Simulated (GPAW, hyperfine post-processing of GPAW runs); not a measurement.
# Ni(OH)2: isotropic lines and sites in a paramagnetic 1H spectrum

Calculated values: DFT, revPBE+U, plane-wave PAW, GPAW setups, collinear spin, scalar-relativistic (GPAW), contact and point-dipole shifts scaled to 298 K with Θ = 0 K (a pure Curie law); spin-only moments, above the ordering temperature.

```cif
data_structure
_symmetry_space_group_name_H-M 'P 1'
_symmetry_Int_Tables_number 1
_cell_length_a 6.3053
_cell_length_b 3.1527
_cell_length_c 4.6630
_cell_angle_alpha 89.500
_cell_angle_beta 89.500
_cell_angle_gamma 60.014
_cell_volume 80.28
loop_
_atom_site_label
_atom_site_type_symbol
_atom_site_fract_x
_atom_site_fract_y
_atom_site_fract_z
_atom_site_occupancy
Ni1 Ni 0.46446 0.07109 0.00000 1
Ni2 Ni 0.96446 0.07109 0.00000 1
O3 O 0.13146 0.40176 0.22030 1
O4 O 0.63146 0.40176 0.22030 1
O5 O 0.29912 0.73709 0.77970 1
O6 O 0.79912 0.73709 0.77970 1
H7 H 0.13948 0.38561 0.42854 1
H8 H 0.63948 0.38561 0.42854 1
H9 H 0.30719 0.72103 0.57146 1
H10 H 0.80719 0.72103 0.57146 1
```

1H MAS at 11.7 T (498.2 MHz), 40 kHz, 298 K; contact and dipolar shift alone, no orbital or quadrupolar part; lines under 1.5 % of the strongest are left out. NMR lines, with heights relative to the strongest:

```csv
position (ppm),intensity
-586.1,1.5
-505.8,5.2
-425.5,20
-345.2,67
-265.0,100
-184.7,69
-104.4,48
-24.1,16
56.2,31
136.5,41
216.8,23
297.1,22
377.4,34
457.7,13
538.0,24
618.3,26
698.6,26
778.9,18
859.2,10
939.5,4.4
1019.8,1.7
```

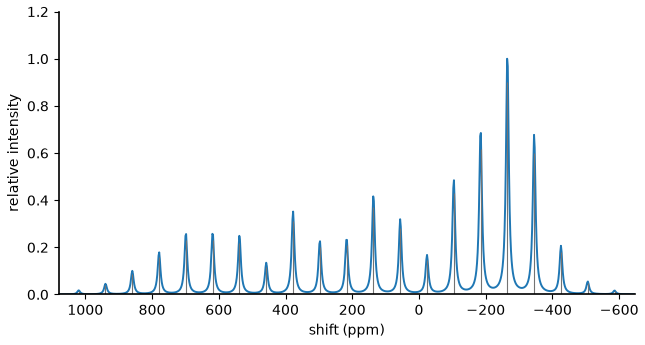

The NMR spectrum, broadened with Lorentzians of width 10 ppm; bars mark the lines.

**Question.** Which lines are isotropic ones rather than spinning sidebands, and which H atoms give them?

Sidebands are spaced by 80 ppm (the spinning rate over the resonance of 498.2 MHz). An isotropic line need not be the tallest: it is the area-weighted centre of its own family of sidebands, and the one that stays put when the rate is changed. Isotropic shifts: 56 ppm for atom 7 and the 3 atoms equivalent to it (3 Ni through links of 117 to 122° (3)), reduced anisotropy 851 ppm.

Run time: 2.9 min on 4 MPI ranks of Arm Neoverse V1, shared host (GPAW, SCF, revPBE+U, spin-polarised, NiH2O2, 10 atoms, k-mesh 4×7×4, cutoff 500 eV).

[Logs are printed without paths, hosts, clocks, repeated set-up lines and the standing remarks that a program may print on its own settings, such as how far it seeks lower states.]

[Hosts, paths, dates, database ids (printed as entryN), source tags and the programs' standing remarks are cut or masked in the printed files.]
